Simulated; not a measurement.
# Formation energy of Se_Br in Li₆MgBr₈

Se on a Br site (Se_Br) in Li₆MgBr₈ (Fm3̄m), in a supercell of 60 atoms, by PBEsol. Formation energies are given with chemical potentials of the pure elements. For Br that is the Br-rich limit. Other conditions shift all charge states alike, by an amount that depends on the compounds of Se too. Each straight piece belongs to one charge state, whose charge is the slope; dots mark the transition levels.

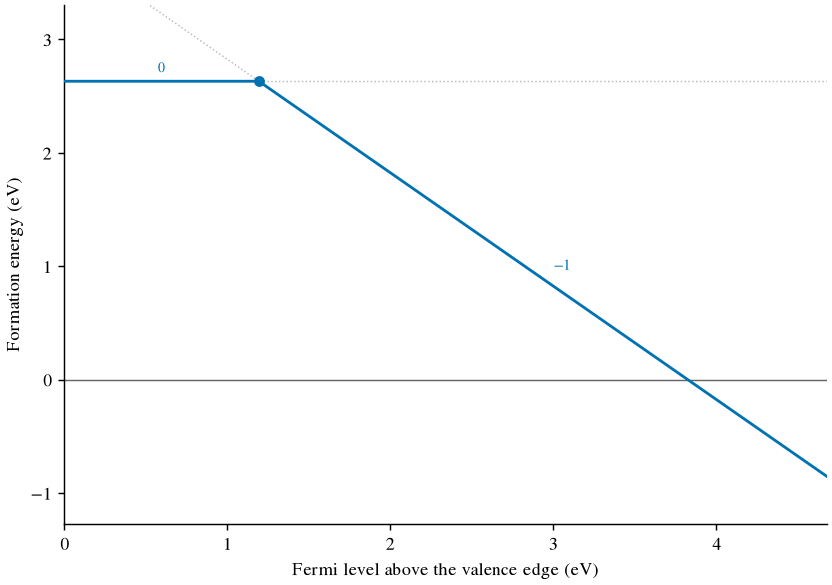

From the valence edge to the conduction edge the lowest charge state goes 0 → −1. The transition level is ε(0/−1) = 1.19 eV above the valence edge. The formation energy is negative above about 3.8 eV; the crystal would take up the defect until the Fermi level leaves that range.

| charge state | formation energy at the valence edge (eV) | at the conduction edge (eV) |
| --- | --- | --- |
| 0 | 2.63 | 2.63 |
| −1 | 3.82 | −0.85 |

Charge states from 0 to −1 were run. Charged states carry corrections for the periodic images and the potential's zero, of up to 0.14 eV. PBEsol gives a gap of 4.68 eV, probably less than the measured one, and it can misplace deep levels by an eV or more. Se is taken from the pure element. If one of its compounds is more stable under these conditions, the defect costs more, by the same amount in every charge state. The host's structure is taken as given; whether Li₆MgBr₈ has it at room conditions isn't tested.

Unless a measurement is named, the values are calculated.

Measured cost of this study's runs, whether or not they are used above, all on 4 threads of Arm Neoverse V2, shared host:

| run | level | formula | atoms | charge | k-mesh | cutoff | runs | wall time |
| --- | --- | --- | --- | --- | --- | --- | --- | --- |
| relaxation of atoms | PBEsol | Li24Mg4SeBr31 | 60 | -1 | 1×1×1 | 420 eV | 1 | 52 s |
| relaxation of atoms | PBEsol, spin-polarised | Li24Mg4SeBr31 | 60 | 0 | 1×1×1 | 420 eV | 1 | 5.3 min |
| relaxation of atoms | PBEsol | Li6MgBr8 | 60 | 0 | 1×1×1 | 420 eV | 1 | 13 s |
| SCF and bands | PBEsol | Li6MgBr8 | 15 | 0 | 5×5×5 | 420 eV | 2 | 17 s each |
| SCF, from a saved state | PBEsol | Li24Mg4SeBr31 | 60 | -1 | 2×2×2 | 420 eV | 1 | 99 s |
| SCF, from a saved state | PBEsol, spin-polarised | Li24Mg4SeBr31 | 60 | 0 | 2×2×2 | 420 eV | 1 | 3.5 min |
| SCF and fields at the nuclei, from a saved state | PBEsol, spin-polarised | Li24Mg4SeBr31 | 60 | 0 | 2×2×2 | 420 eV | 1 | 3.5 min |
| SCF | PBEsol | Li6MgBr8 | 60 | 0 | 2×2×2 | 420 eV | 1 | 12 s |
| place-levels (post-processing) | PBEsol | Li24Mg4SeBr31 | 60 | 0 | – | – | 1 | 0.19 s |

Each time is that of one step. Some steps read the files of earlier runs, which need not all be listed here.
